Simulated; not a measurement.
# Angle-resolved view of monolayer SiS2, part 3 of 3

Aim: the bands that angle-resolved photoemission would see on monolayer SiS2, and the vacuum level.

DFT, PBEsol, plane-wave PAW, default files, scalar-relativistic.

So far, gap on the k-mesh (eV): step 2 (relaxation) 3.34; step 3 (bands by layer) 3.33.

## 4. Before relaxation

The unrelaxed cell shows how much of the result comes from relaxation.

File input.yaml:

```yaml
crystal:
  lattice:
    - [7.94685621, 0.0, 0.0]
    - [0.0, 5.879571175, 0.0]
    - [0.0, 0.0, 18.0191747658]
  atoms:
    - { symbol: S, position: [0.35356499, 0.65409549, 0.583776721] }
    - { symbol: S, position: [0.14643501, 0.15409549, 0.583776721] }
    - { symbol: S, position: [0.89677765, 0.689859403, 0.576555269] }
    - { symbol: S, position: [0.60322235, 0.189859403, 0.576555269] }
    - { symbol: Si, position: [0.13546906, 0.815891063, 0.540318677] }
    - { symbol: Si, position: [0.36453094, 0.315891063, 0.540318677] }
    - { symbol: Si, position: [0.63546906, 0.152711, 0.459681323] }
    - { symbol: Si, position: [0.86453094, 0.652711, 0.459681323] }
    - { symbol: S, position: [0.39677765, 0.27874266, 0.423444731] }
    - { symbol: S, position: [0.10322235, 0.77874266, 0.423444731] }
    - { symbol: S, position: [0.85356499, 0.314506573, 0.416223279] }
    - { symbol: S, position: [0.64643501, 0.814506573, 0.416223279] }
kpoints:
  mp_grid: { grid: [4, 6, 1] }
scf:
  occupations: { method: fermi_dirac, width: 0.02 }
  n_extra_bands: 17
hamiltonian:
  xc: pbesol
  pseudopotentials: { kind: paw }
output:
  forces: true
  write_potential: true
  volumetric_format: []
  efg: { contact_densities: true }
  dos:
    projected: true
    de: 0.05
    e_range: [-30, 12]
    method: { smearing: { sigma: 0.12, scheme: gaussian } }
  eigenstates:
    kpoints:
      - [0.5, 0.0, 0.0]
      - [0.4375, 0.0, 0.0]
      - [0.375, 0.0, 0.0]
      - [0.3125, 0.0, 0.0]
      - [0.25, 0.0, 0.0]
      - [0.1875, 0.0, 0.0]
      # [... 28 more points ...]
      - [0.5, 0.1, 0.0]
      - [0.5, 0.05, 0.0]
    e_range: [-8.0, 6.0]
    unfold:
      supercell_matrix: [[1, 0, 0], [0, 1, 0], [0, 0, 1]]
      layers:
        axis: 3
        edges: [0.194238, 0.428893, 0.466702, 0.533298, 0.571106, 0.805761]
```

On the command line:

```
> dft run input.yaml --threads 4 --pin off --max-ram 12288MiB --backend cpu --events-out ev --progress --plain --runs-dir out
```

Numbers of over 12 decimals in the logs are rounded to 6 here.

The log of the run:

```text
[...]
Crystal: 12 atoms, lattice volume = 841.930 Å³
Basis set: ecut = 420 eV, 16481 PW (Γ), exchange–correlation on 108×80×250 points (8 copies of the dense FFT grid, shifted against one another)
Bands: 49, of which v1, the nominal top of the filled ones, is band 32 counted from 1 (31 counted from 0)
Symmetry: 4 space group operations
[...]
k-points: 12 of 24
[...]
SCF iter   1: F=—  HF=-9573.015305 eV  |F-HF|=—  |Δ(HF+E_count)|=         —  Δρ=2.13e-3  dr2=5.55e-2  ethr=1.77e-3  ⟨swp⟩=8.8  Hψ=3417  notcnv=0  defer=37
[...]
SCF iter   7: F=-9573.003950 eV  HF=-9573.003950 eV  |F-HF|=3.06e-9  |Δ(HF+E_count)|=   1.67e-7  Δρ=1.01e-6  dr2=1.46e-8  ethr=1.56e-10  ⟨swp⟩=24.8  Hψ=5891  notcnv=0
SCF 1 converged in 7 iterations: F = -9573.003950 eV  dr2 = 1.46e-8
[...]
SCF converged after 7 iterations
Free energy (F): -9573.003950 eV
[...]
Internal energy: -9573.003950 eV  (E = F + TS)
E sigma→0 (E₀):  -9573.003950 eV
Fermi energy:    -1.710391 eV
[...]
--- Forces (eV/Å), atoms counted from 1 ---
  atom   1  S      0.11599582     0.05937274     0.10258547
  atom   2  S     -0.11599582     0.05937274     0.10258547
  atom   3  S     -0.09542540    -0.01396715     0.15743469
  atom   4  S      0.09542540    -0.01396715     0.15743469
  atom   5  Si     0.01026780    -0.03761909    -0.05629257
  atom   6  Si    -0.01026780    -0.03761909    -0.05629257
  atom   7  Si     0.01026780     0.03761909     0.05629257
  atom   8  Si    -0.01026780     0.03761909     0.05629257
  atom   9  S     -0.09542540     0.01396715    -0.15743469
  atom  10  S      0.09542540     0.01396715    -0.15743469
  atom  11  S      0.11599582    -0.05937274    -0.10258547
  atom  12  S     -0.11599582    -0.05937274    -0.10258547
  max |Σ_I F_I| component: 1.39e-17 eV/Å
[...]
atom   1  S  V_zz =   -13.367637   η = 0.7784   by run symmetry: allowed
            electrostatic potential = -1623.085484 V   contact ρ = 19701.641513 e/Å³
  atom   2  S  V_zz =   -13.367637   η = 0.7784   by run symmetry: allowed
            electrostatic potential = -1623.085484 V   contact ρ = 19701.641513 e/Å³
  atom   3  S  V_zz =   -12.615788   η = 0.6878   by run symmetry: allowed
            electrostatic potential = -1623.084684 V   contact ρ = 19702.429319 e/Å³
  atom   4  S  V_zz =   -12.615788   η = 0.6878   by run symmetry: allowed
            electrostatic potential = -1623.084684 V   contact ρ = 19702.429319 e/Å³
  atom   5  Si V_zz =    +0.709096   η = 0.6053   by run symmetry: allowed
            electrostatic potential = -1347.234800 V   contact ρ = 12759.054548 e/Å³
  atom   6  Si V_zz =    +0.709096   η = 0.6053   by run symmetry: allowed
            electrostatic potential = -1347.234800 V   contact ρ = 12759.054548 e/Å³
  atom   7  Si V_zz =    +0.709096   η = 0.6053   by run symmetry: allowed
            electrostatic potential = -1347.234800 V   contact ρ = 12759.054548 e/Å³
  atom   8  Si V_zz =    +0.709096   η = 0.6053   by run symmetry: allowed
            electrostatic potential = -1347.234800 V   contact ρ = 12759.054548 e/Å³
  atom   9  S  V_zz =   -12.615788   η = 0.6878   by run symmetry: allowed
            electrostatic potential = -1623.084684 V   contact ρ = 19702.429319 e/Å³
  atom  10  S  V_zz =   -12.615788   η = 0.6878   by run symmetry: allowed
            electrostatic potential = -1623.084684 V   contact ρ = 19702.429319 e/Å³
  atom  11  S  V_zz =   -13.367637   η = 0.7784   by run symmetry: allowed
            electrostatic potential = -1623.085484 V   contact ρ = 19701.641513 e/Å³
  atom  12  S  V_zz =   -13.367637   η = 0.7784   by run symmetry: allowed
            electrostatic potential = -1623.085484 V   contact ρ = 19701.641513 e/Å³
--- Band table (eV; the first three rows and the last of 12) ---
  k-point 0: bands = [... 28 lower, -3.7422, -3.6961, -3.6892, -3.5670, 0.0848, 0.5036, 0.6567, 0.8243, ... 13 higher]
  k-point 1: bands = [... 28 lower, -3.9378, -3.8178, -3.6700, -3.6655, 0.1176, 0.5095, 0.5241, 0.9232, ... 13 higher]
  k-point 2: bands = [... 28 lower, -3.7895, -3.7879, -3.6699, -3.6154, 0.0410, 0.2054, 0.4340, 0.8488, ... 13 higher]
  k-point 11: bands = [... 28 lower, -3.7248, -3.7248, -3.4096, -3.4096, 0.6391, 0.6391, 0.7331, 0.7331, ... 13 higher]
```

The job ended after 43 s (4 threads of AMD EPYC 7R43, shared host; peak memory 1.9 GiB).

This step gave:

```
free energy                                                         : -9573.0039 eV
Fermi energy                                                        : -1.710 eV
gap on the k-mesh                                                   : 3.364 eV
share of occupied states in no projected shell                      : 0.0163 of the occupied states in the window
ionisation potential, upper face                                    : 6.579 eV
upper vacuum level less the lowest empty level (Kohn–Sham affinity) : 3.259 eV
ionisation potential, lower face                                    : 6.579 eV
gap on the path                                                     : 3.320 eV
```

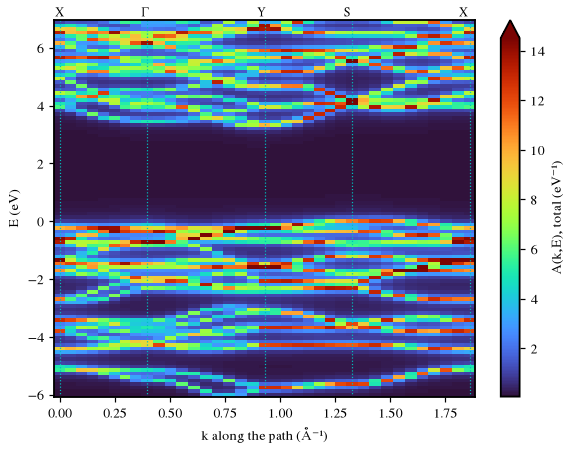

A(k,E), total over k along the path and E. Zero: valence-band maximum.

Peaks of A(k,E) at the labelled points: for each region the eleven nearest the zero at most, each over 6 % of that point's highest, and the highest may be left out; weight and spread sum the levels within three half widths or 0.3 eV, so near peaks share levels. Peaks of the spectral function, the first 40 of 132 rows:

| point | weight on | E (eV) | A (1/eV) | weight near the peak | rms spread of levels (eV) |
| --- | --- | --- | --- | --- | --- |
| X | total | -3.79 | 12.9 | 2 | 0 |
| X | total | -3.43 | 12.79 | 2 | 0 |
| X | total | -2.71 | 12.92 | 2 | 0 |
| X | total | -1.73 | 13.3 | 4 | 0.152 |
| X | total | -1.43 | 15.5 | 4 | 0.054 |
| X | total | -1.33 | 15.37 | 4 | 0.054 |
| X | total | -0.69 | 16.42 | 4 | 0.042 |
| X | total | -0.63 | 16.48 | 4 | 0.042 |
| X | total | -0.21 | 12.83 | 2 | 0 |
| X | total | 4.01 | 12.83 | 2 | 0 |
| X | total | 4.39 | 12.91 | 2 | 0 |
| X | top | -3.79 | 3.336 | 0.519 | 0 |
| X | top | -3.43 | 2.942 | 0.458 | 0 |
| X | top | -2.71 | 3.454 | 0.535 | 0 |
| X | top | -1.73 | 3.899 | 1.185 | 0.152 |
| X | top | -1.43 | 4.583 | 1.156 | 0.054 |
| X | top | -1.33 | 4.335 | 1.156 | 0.054 |
| X | top | -0.69 | 4.339 | 1.067 | 0.042 |
| X | top | -0.63 | 4.456 | 1.067 | 0.042 |
| X | top | -0.21 | 3.752 | 0.586 | 0 |
| X | top | 4.01 | 3.363 | 0.525 | 0 |
| X | top | 4.39 | 3.205 | 0.496 | 0 |
| X | middle | -3.79 | 2.121 | 0.328 | 0 |
| X | middle | -3.43 | 2.325 | 0.364 | 0 |
| X | middle | -2.71 | 2.356 | 0.365 | 0 |
| X | middle | -1.73 | 2.358 | 0.63 | 0.15 |
| X | middle | -1.43 | 2.051 | 0.49 | 0.054 |
| X | middle | -1.33 | 1.771 | 0.49 | 0.054 |
| X | middle | -0.69 | 1.899 | 0.449 | 0.042 |
| X | middle | -0.63 | 1.795 | 0.449 | 0.042 |
| X | middle | -0.21 | 1.205 | 0.186 | 0 |
| X | middle | 4.01 | 3.807 | 0.598 | 0 |
| X | middle | 4.39 | 2.599 | 0.399 | 0 |
| Γ | total | -3.85 | 7.184 | 2 | 0.107 |
| Γ | total | -3.63 | 7.346 | 3 | 0.154 |
| Γ | total | -3.47 | 7.119 | 2 | 0.082 |
| Γ | total | -2.33 | 6.968 | 1 | 0 |
| Γ | total | -2.01 | 16.88 | 3 | 0.02 |
| Γ | total | -1.61 | 8.252 | 3 | 0.075 |
| Γ | total | -1.49 | 10.25 | 3 | 0.075 |

From the valence-band maximum. The planar mean, electrostatic potential by z:

| z (Å) | planar mean, electrostatic potential (eV) |
| --- | --- |
| 0 | 6.58 |
| 2 | 6.58 |
| 4 | 6.58 |
| 6 | 6.29 |
| 8 | -6.14 |
| 10 | -6.06 |
| 12 | 6.27 |
| 14 | 6.58 |
| 16 | 6.58 |

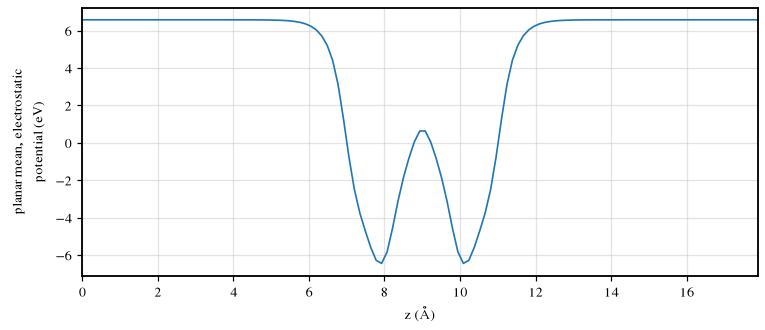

Planar mean, electrostatic potential against z.

Levels are drawn here with a half width of 0.05 eV, so heights of A(k,E) don't compare between steps with other widths.

The two runs compared:

| quantity | this run | base run | difference |
| --- | --- | --- | --- |
| ionisation potential, upper face (eV) | 6.5794 | 6.5672 | 0.0122 |
| upper vacuum level less the lowest empty level (Kohn–Sham affinity) (eV) | 3.2594 | 3.2742 | -0.0148 |
| gap on the path (eV) | 3.3200 | 3.293 | 0.0270 |
| gap on the k-mesh (eV) | 3.3635 | 3.3309 | 0.0326 |

One result that differs is the gap on the k-mesh, 3.36 eV against 3.33 eV.

## 5. Summary of results

```yaml
ionisation_potential: 6.57 eV
electron_affinity_kohn_sham: 3.27 eV
```

**Reading.** The valence top of monolayer SiS2 lies 6.57 eV below the vacuum and the lowest empty level 3.27 eV. At 21.2 eV the valence spectrum has its highest listed peaks within 10.1 eV at 0.4 eV (S 3p), 1.6 eV (S 3p) and 3.6 eV (S 3p). At 1486.7 eV the valence spectrum has its highest listed peaks within 13 eV at 0.4 eV (S 3p), 1.6 eV (S 3p), 4.2 eV (S 3p), 5.4 eV (S 3s) and 11.7 eV (S 3s). The shell named is the one with most of the intensity, cross sections included, not always the one with most states there. In the main run, from 1486.7 eV towards hard X-rays the S 3s share grows by 20 points, as its cross section falls more slowly with photon energy than those of the shells it gains on. With the starting positions, the ionisation potential stays within 0.02 eV. The structure comes from a computed Materials Project entry, not from a measurement. The in-plane lattice is the parent's, not this functional's own, and band edges are sensitive to such strain. Where the k-mesh misses a band edge that the path finds, ionisation potential and affinity are moved to the path's edges (steps: bands and before relaxation). The affinity uses the Kohn–Sham gap, which is too small, so the true affinity is lower and the true ionisation potential usually higher.

[Logs are printed without paths, hosts, clocks, repeated set-up lines and the standing remarks that a program may print on its own settings, such as how far it seeks lower states.]

[Hosts, paths, dates, database ids (printed as entryN), source tags and the programs' standing remarks are cut or masked in the printed files.]

[Maps of the electrostatic potential energy from the program leave out the sawtooth potential of an applied field or a dipole correction, so their vacuum need not be flat; work functions include it.]
